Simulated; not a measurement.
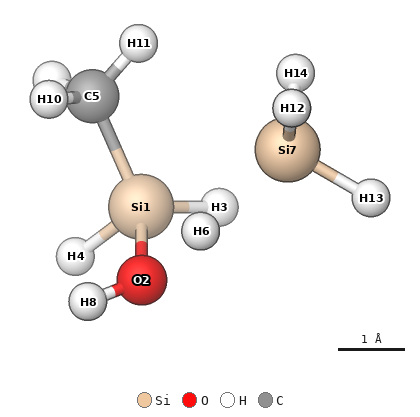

The starting structure (ball-and-stick view, seen at a tilt; atoms are numbered from 1 in the order of the input).

**CH10OSi2: geometry relaxation (part 1 of 3)**

- system: CH10OSi2
- method: RKS PBE0-D4/def2-TZVP

The geometry is a transition state displaced along its imaginary mode. The reaction was set up to form Si1–Si7 and O2–H6 and to break Si1–O2 and H6–Si7 (atoms counted from 1 in the order of the input); sticks are drawn by distance alone. Figures and captions count atoms from 1; the log counts them from 0 in places.

### The input
```yaml
crystal:
  periodic: [false, false, false]
  atoms:
    - {symbol: Si, position_ang: [-0.771367, -0.448513, 0.732370]}
    - {symbol: O, position_ang: [-0.358036, -1.830703, -0.218442]}
    - {symbol: H, position_ang: [-1.903232, 0.389288, 0.230759]}
    - {symbol: H, position_ang: [-1.367463, -1.267081, 1.795173]}
    - {symbol: C, position_ang: [0.618171, 0.518637, 1.548369]}
    - {symbol: H, position_ang: [0.140871, -1.009221, -1.101278]}
    - {symbol: Si, position_ang: [0.171920, 0.677600, -1.835269]}
    - {symbol: H, position_ang: [0.075570, -2.606068, 0.181677]}
    - {symbol: H, position_ang: [0.307992, 0.750755, 2.572692]}
    - {symbol: H, position_ang: [1.502894, -0.117541, 1.618225]}
    - {symbol: H, position_ang: [0.905102, 1.447277, 1.053542]}
    - {symbol: H, position_ang: [1.514256, 0.759711, -2.474373]}
    - {symbol: H, position_ang: [-0.843014, 0.703111, -2.930063]}
    - {symbol: H, position_ang: [0.006337, 2.032649, -1.173383]}
basis:
  gaussian: {orbitals: def2-TZVP}
hamiltonian: {xc: pbe0, dispersion: d4}
relax: {f_tol: 0.005, max_steps: 200}
```

Machine: 8 threads of Intel Xeon @ 2.50GHz, 31 GiB of memory available, shared host.

Launch command:
```bash
dft run in.yaml --threads 8 --pin off --events-out ev --progress --plain --max-ram 19148MiB
```

### What the program printed
```
Functional definition: PBE0
  name "PBE0"
  cite "Adamo & Barone, J. Chem. Phys. 110, 6158 (1999) doi:10.1063/1.478522"
  cite "Perdew, Burke & Ernzerhof, Phys. Rev. Lett. 77, 3865 (1996) doi:10.1103/PhysRevLett.77.3865"
  parent pbe
  parameter a = 0.25
  parameter kappa = 0.804
  parameter beta = 0.06672455060314922
  exchange = (1 - a)*pbe_x(kappa = kappa, mu = beta*pi^2/3) + a*exact_x
  correlation = pbe_c(beta = beta)
1307 factors; their error is unknown
mean field evaluation 1: about -18984.7773 eV, gradient 6.4e1 eV
mean field evaluation 2: about -18978.8818 eV, gradient 8.3e1 eV
mean field evaluation 4: about -18992.4208 eV, gradient 4.2e0 eV
mean field evaluation 8: about -18992.4581 eV, gradient 2.3e-2 eV
mean field evaluation 16: about -18992.5230 eV, gradient 2.5e-5 eV
mean field -18992.52302630 eV, -697.9623476220 hartree, gradient 2.5e-5 eV, S^2 0.000000; 0 other end points of the search recorded, 0 dependent functions left out
the calculation of the forces begins
reference -18992.52306410 eV, -697.9623490111 hartree; 26, 26 occupied and 170, 170 virtual orbitals, 1307 factors
relax step   1: F+E_penalty+E_count = -18992.77268322 eV  Δ(F+E_penalty+E_count) = +0.000e0 eV  max|allowed force component| = 1.927e0 eV/Å  Δτ_max = 0.0000 Å  (27 SCF iters, accepted)
these checks for a lower state are left out or cut short: starts, cluster_reference, orbital_swaps, neighbouring_geometries, increment
1307 factors; their error is unknown
mean field -18993.05046824 eV, -697.9817307559 hartree, gradient 2.2e-5 eV, S^2 0.000000; 0 other end points of the search recorded, 0 dependent functions left out
[... from here on the field's lines of each further geometry are left out, up to the last ...]
relax step   2: F+E_penalty+E_count = -18993.29545698 eV  Δ(F+E_penalty+E_count) = -5.228e-1 eV  max|allowed force component| = 2.291e0 eV/Å  Δτ_max = 0.1947 Å  (30 SCF iters, accepted)
relax step   3: F+E_penalty+E_count = -18993.92215823 eV  Δ(F+E_penalty+E_count) = -6.267e-1 eV  max|allowed force component| = 1.465e0 eV/Å  Δτ_max = 0.1945 Å  (29 SCF iters, accepted)
relax step   4: F+E_penalty+E_count = -18994.30318789 eV  Δ(F+E_penalty+E_count) = -3.810e-1 eV  max|allowed force component| = 1.359e0 eV/Å  Δτ_max = 0.1948 Å  (28 SCF iters, accepted)
relax step   5: F+E_penalty+E_count = -18994.62023834 eV  Δ(F+E_penalty+E_count) = -3.171e-1 eV  max|allowed force component| = 9.292e-1 eV/Å  Δτ_max = 0.2000 Å  (28 SCF iters, accepted)
relax step   6: F+E_penalty+E_count = -18994.75040950 eV  Δ(F+E_penalty+E_count) = -1.302e-1 eV  max|allowed force component| = 5.643e-1 eV/Å  Δτ_max = 0.1998 Å  (29 SCF iters, accepted)
relax step   7: F+E_penalty+E_count = -18994.81086473 eV  Δ(F+E_penalty+E_count) = -6.046e-2 eV  max|allowed force component| = 1.688e-1 eV/Å  Δτ_max = 0.2000 Å  (29 SCF iters, accepted)
relax step   8: F+E_penalty+E_count = -18994.79709827 eV  Δ(F+E_penalty+E_count) = +1.377e-2 eV  max|allowed force component| = 4.312e-1 eV/Å  Δτ_max = 0.2000 Å  (28 SCF iters, rejected (line search))
relax step   9: F+E_penalty+E_count = -18994.82742426 eV  Δ(F+E_penalty+E_count) = -1.656e-2 eV  max|allowed force component| = 8.453e-2 eV/Å  Δτ_max = 0.0957 Å  (29 SCF iters, accepted)
relax step  10: F+E_penalty+E_count = -18994.83563284 eV  Δ(F+E_penalty+E_count) = -8.209e-3 eV  max|allowed force component| = 3.014e-2 eV/Å  Δτ_max = 0.1000 Å  (29 SCF iters, accepted)
relax step  11: F+E_penalty+E_count = -18994.83764287 eV  Δ(F+E_penalty+E_count) = -2.010e-3 eV  max|allowed force component| = 2.457e-1 eV/Å  Δτ_max = 0.1432 Å  (27 SCF iters, accepted)
relax step  12: F+E_penalty+E_count = -18994.84259852 eV  Δ(F+E_penalty+E_count) = -4.956e-3 eV  max|allowed force component| = 5.627e-2 eV/Å  Δτ_max = 0.0407 Å  (30 SCF iters, accepted)
relax step  13: F+E_penalty+E_count = -18994.84073235 eV  Δ(F+E_penalty+E_count) = +1.866e-3 eV  max|allowed force component| = 4.641e-1 eV/Å  Δτ_max = 0.0701 Å  (29 SCF iters, rejected (line search))
relax step  14: F+E_penalty+E_count = -18994.84378448 eV  Δ(F+E_penalty+E_count) = -1.186e-3 eV  max|allowed force component| = 3.770e-2 eV/Å  Δτ_max = 0.0336 Å  (30 SCF iters, accepted)
relax step  15: F+E_penalty+E_count = -18994.84516534 eV  Δ(F+E_penalty+E_count) = -1.381e-3 eV  max|allowed force component| = 9.774e-2 eV/Å  Δτ_max = 0.0976 Å  (28 SCF iters, accepted)
relax step  16: F+E_penalty+E_count = -18994.84599162 eV  Δ(F+E_penalty+E_count) = -8.263e-4 eV  max|allowed force component| = 9.358e-2 eV/Å  Δτ_max = 0.0577 Å  (29 SCF iters, accepted)
relax step  17: F+E_penalty+E_count = -18994.84699414 eV  Δ(F+E_penalty+E_count) = -1.003e-3 eV  max|allowed force component| = 1.151e-1 eV/Å  Δτ_max = 0.0735 Å  (29 SCF iters, accepted)
relax step  18: F+E_penalty+E_count = -18994.84778870 eV  Δ(F+E_penalty+E_count) = -7.946e-4 eV  max|allowed force component| = 7.468e-2 eV/Å  Δτ_max = 0.0698 Å  (30 SCF iters, accepted)
relax step  19: F+E_penalty+E_count = -18994.84872109 eV  Δ(F+E_penalty+E_count) = -9.324e-4 eV  max|allowed force component| = 6.029e-2 eV/Å  Δτ_max = 0.0345 Å  (29 SCF iters, accepted)
relax step  20: F+E_penalty+E_count = -18994.84985295 eV  Δ(F+E_penalty+E_count) = -1.132e-3 eV  max|allowed force component| = 1.679e-1 eV/Å  Δτ_max = 0.0985 Å  (27 SCF iters, accepted)
relax step  21: F+E_penalty+E_count = -18994.85083760 eV  Δ(F+E_penalty+E_count) = -9.847e-4 eV  max|allowed force component| = 1.287e-1 eV/Å  Δτ_max = 0.0459 Å  (29 SCF iters, accepted)
relax step  22: F+E_penalty+E_count = -18994.85222951 eV  Δ(F+E_penalty+E_count) = -1.392e-3 eV  max|allowed force component| = 6.123e-2 eV/Å  Δτ_max = 0.0836 Å  (29 SCF iters, accepted)
relax step  23: F+E_penalty+E_count = -18994.85305844 eV  Δ(F+E_penalty+E_count) = -8.289e-4 eV  max|allowed force component| = 1.253e-1 eV/Å  Δτ_max = 0.1192 Å  (29 SCF iters, accepted)
relax step  24: F+E_penalty+E_count = -18994.85442464 eV  Δ(F+E_penalty+E_count) = -1.366e-3 eV  max|allowed force component| = 7.644e-2 eV/Å  Δτ_max = 0.0175 Å  (30 SCF iters, accepted)
relax step  25: F+E_penalty+E_count = -18994.85614578 eV  Δ(F+E_penalty+E_count) = -1.721e-3 eV  max|allowed force component| = 6.709e-2 eV/Å  Δτ_max = 0.0841 Å  (29 SCF iters, accepted)
relax step  26: F+E_penalty+E_count = -18994.85606827 eV  Δ(F+E_penalty+E_count) = +7.752e-5 eV  max|allowed force component| = 1.652e-1 eV/Å  Δτ_max = 0.1918 Å  (27 SCF iters, rejected (line search))
relax step  27: F+E_penalty+E_count = -18994.85750504 eV  Δ(F+E_penalty+E_count) = -1.359e-3 eV  max|allowed force component| = 4.668e-2 eV/Å  Δτ_max = 0.0935 Å  (29 SCF iters, accepted)
relax step  28: F+E_penalty+E_count = -18994.85793495 eV  Δ(F+E_penalty+E_count) = -4.299e-4 eV  max|allowed force component| = 6.598e-2 eV/Å  Δτ_max = 0.0954 Å  (29 SCF iters, accepted)
relax step  29: F+E_penalty+E_count = -18994.85837933 eV  Δ(F+E_penalty+E_count) = -4.444e-4 eV  max|allowed force component| = 3.732e-2 eV/Å  Δτ_max = 0.0107 Å  (31 SCF iters, accepted)
relax step  30: F+E_penalty+E_count = -18994.85851643 eV  Δ(F+E_penalty+E_count) = -1.371e-4 eV  max|allowed force component| = 1.309e-2 eV/Å  Δτ_max = 0.0080 Å  (31 SCF iters, accepted)
relax step  31: F+E_penalty+E_count = -18994.85858710 eV  Δ(F+E_penalty+E_count) = -7.066e-5 eV  max|allowed force component| = 3.593e-3 eV/Å  Δτ_max = 0.0197 Å  (30 SCF iters, accepted)
the calculation of the forces begins
reference -18994.64916547 eV, -698.0404817954 hartree; 26, 26 occupied and 170, 170 virtual orbitals, 1307 factors
relax step  32: F+E_penalty+E_count = -18994.85860100 eV  Δ(F+E_penalty+E_count) = -1.390e-5 eV  max|allowed force component| = 3.468e-3 eV/Å  Δτ_max = 0.0117 Å  (31 SCF iters, accepted)
```

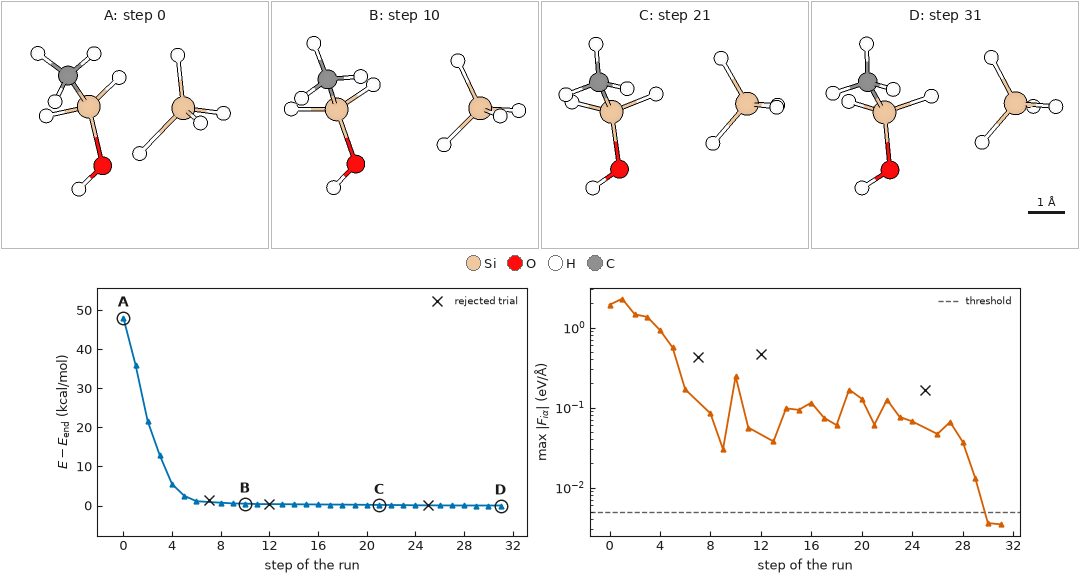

Frames of the relaxation (ball-and-stick view, seen at a tilt) above the curves, on which the letters mark them (the first geometry is step 0 here and step 1 in the log).

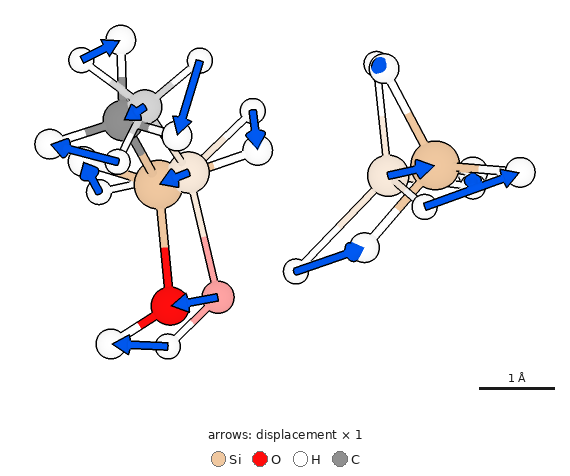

Start (faint) and end (solid) with the displacements as blue arrows, at true length (ball-and-stick view, seen at a tilt). The two geometries are laid on each other by the best rigid fit. The atom that moves furthest after the best rigid fit is H12 (1.38 Å). By element the largest moves are H 1.38 Å, Si 0.68 Å, O 0.66 Å, C 0.36 Å. Among the contacts that change: H6–Si7 1.840 → 1.484 Å, Si1–O2 1.728 → 1.651 Å, Si7–H14 1.517 → 1.486 Å, Si1–H4 1.468 → 1.492 Å. Among the angles that change: H6–Si7–H14 130.0° → 109.4°, O2–Si1–H4 92.8° → 110.4°, O2–Si1–H3 116.4° → 104.9°. The energy falls by 48.1 kcal/mol in 31 geometry steps. Largest force component: 1.9 eV/Å at the start, 0.0035 eV/Å at the end. The line search rejected the trial steps at points 7, 12, 25 (counted from 0) and went back. (Atoms are counted from 1 in the order of the input.)

```
1307 factors; their error is unknown
mean field -18994.64912591 eV, -698.0404803415 hartree, gradient 4.6e-5 eV, S^2 0.000000; 1 other end points of the search recorded, 0 dependent functions left out
the calculation of the forces begins
reference -18994.64916547 eV, -698.0404817954 hartree; 26, 26 occupied and 170, 170 virtual orbitals, 1307 factors
Total energy: -18994.85864057 eV, -698.0481798632 hartree
Atom 0 at    -0.849751    -0.750244     1.061814 Å, force     0.000255    -0.001377    -0.001853 eV/Å
Atom 1 at    -0.389489    -2.161857     0.339403 Å, force    -0.001470     0.003468     0.002261 eV/Å
Atom 2 at    -1.524569     0.025153    -0.009333 Å, force     0.000182     0.000214     0.000308 eV/Å
Atom 3 at    -1.827728    -1.020667     2.155712 Å, force     0.000133     0.000073    -0.000003 eV/Å
Atom 4 at     0.589030     0.205992     1.757020 Å, force    -0.000913    -0.000272     0.000159 eV/Å
Atom 5 at     0.836747    -0.219338    -1.887550 Å, force     0.000876     0.000123     0.000161 eV/Å
Atom 6 at     0.280857     1.064263    -2.383798 Å, force    -0.001203    -0.001363     0.000777 eV/Å
Atom 7 at    -0.069757    -2.867210     0.902296 Å, force     0.001010    -0.001899    -0.000726 eV/Å
Atom 8 at     0.243996     1.157856     2.171162 Å, force     0.000404    -0.000255     0.000297 eV/Å
Atom 9 at     1.084351    -0.346518     2.559823 Å, force     0.000249     0.000127     0.000103 eV/Å
Atom 10 at     1.328056     0.420499     0.981856 Å, force     0.000244    -0.000001    -0.000205 eV/Å
Atom 11 at     1.106180     1.556095    -3.517425 Å, force     0.000672     0.000469     0.000287 eV/Å
Atom 12 at    -1.116852     0.865740    -2.840167 Å, force    -0.000842    -0.000050    -0.000961 eV/Å
Atom 13 at     0.308932     2.070136    -1.290814 Å, force     0.000401     0.000744    -0.000607 eV/Å
Dipole moment:     0.181703    -0.072906     0.309994 e Å
```

### Trajectory as extended XYZ (Å, eV, eV/Å), 32 frames, from step=1 to step=32
```
14
Properties=species:S:1:pos:R:3:forces:R:3 step=1 energy=-18992.77268
Si   -0.7714   -0.4485    0.7324   -0.1178  -0.0755   0.5667
O    -0.3580   -1.8307   -0.2184    0.1780  -0.8418   0.3071
H    -1.9032    0.3893    0.2308    0.2814  -0.2302  -0.2057
H    -1.3675   -1.2671    1.7952   -0.2503  -0.0697   0.5656
C     0.6182    0.5186    1.5484   -0.0621  -0.1469  -0.1116
H     0.1409   -1.0092   -1.1013    0.0917   1.9269  -0.7393
Si    0.1719    0.6776   -1.8353    0.1289  -0.3196  -0.2639
H     0.0756   -2.6061    0.1817   -0.3656   0.3441   0.0710
H     0.3080    0.7508    2.5727   -0.0305  -0.0188  -0.0539
H     1.5029   -0.1175    1.6182    0.0871  -0.0142   0.0178
H     0.9051    1.4473    1.0535   -0.0763  -0.0887  -0.0696
H     1.5143    0.7597   -2.4744    0.1150   0.0519  -0.1305
H    -0.8430    0.7031   -2.9301    0.0051  -0.0415  -0.0552
H     0.0063    2.0326   -1.1734    0.0155  -0.4760   0.1017
14
Properties=species:S:1:pos:R:3:forces:R:3 step=2 energy=-18993.29546
Si   -0.8064   -0.4865    0.8330    0.0867  -0.7119   0.1838
O    -0.3491   -1.7793   -0.2233   -0.4646  -0.8770   1.3730
H    -1.8829    0.3510    0.2339    0.2075  -0.1902  -0.0797
H    -1.4112   -1.2945    1.9177   -0.1096   0.0714   0.2317
C     0.6097    0.4949    1.5705   -0.0913  -0.1276  -0.0693
H     0.1092   -0.8191   -1.0732    0.5995   2.2912  -1.7913
Si    0.2117    0.6604   -1.9358    0.0033  -0.3822   0.2871
H     0.0779   -2.5717    0.1386   -0.2777   0.2520   0.1323
H     0.3206    0.7520    2.5940    0.0385   0.0416   0.0011
H     1.5079   -0.1262    1.6295   -0.0087  -0.0054   0.0191
H     0.8655    1.4116    1.0360   -0.0900  -0.1012  -0.0241
H     1.5591    0.7785   -2.5633    0.0122   0.0268  -0.1003
H    -0.8296    0.6893   -3.0042    0.0571  -0.0001  -0.0610
H     0.0176    1.9394   -1.1534    0.0371  -0.2874  -0.1023
14
Properties=species:S:1:pos:R:3:forces:R:3 step=3 energy=-18993.92216
Si   -0.8260   -0.5238    0.8984    0.4236  -1.2692  -0.5451
O    -0.3586   -1.7889   -0.1910   -0.7717   0.1530   1.3728
H    -1.8618    0.3135    0.2296    0.1584  -0.1596   0.0183
H    -1.4395   -1.3029    1.9943   -0.1472   0.1045   0.2752
C     0.6039    0.4758    1.5793   -0.0959  -0.0716  -0.0009
H     0.1259   -0.6400   -1.1472    0.5011   1.4650  -1.3303
Si    0.2337    0.6591   -1.9874   -0.0715   0.2623   0.1302
H     0.0615   -2.5728    0.1606   -0.0564  -0.1647   0.3615
H     0.3283    0.7556    2.6005    0.0851   0.0805   0.0153
H     1.5111   -0.1337    1.6363   -0.0628  -0.0084   0.0184
H     0.8404    1.3835    1.0176   -0.1070  -0.1374   0.0185
H     1.5795    0.7929   -2.6056    0.0215  -0.0149  -0.0974
H    -0.8219    0.6878   -3.0374    0.0692  -0.0241  -0.0688
H     0.0235    1.8939   -1.1481    0.0535  -0.2153  -0.1679
```

Cost: the PBE0-D4/def2-TZVP run behind this (14 atoms in its input) took 60 s of wall time on 8 threads of Intel Xeon Platinum 8259CL. The machine was shared, so the time is rough. The program was a development build.
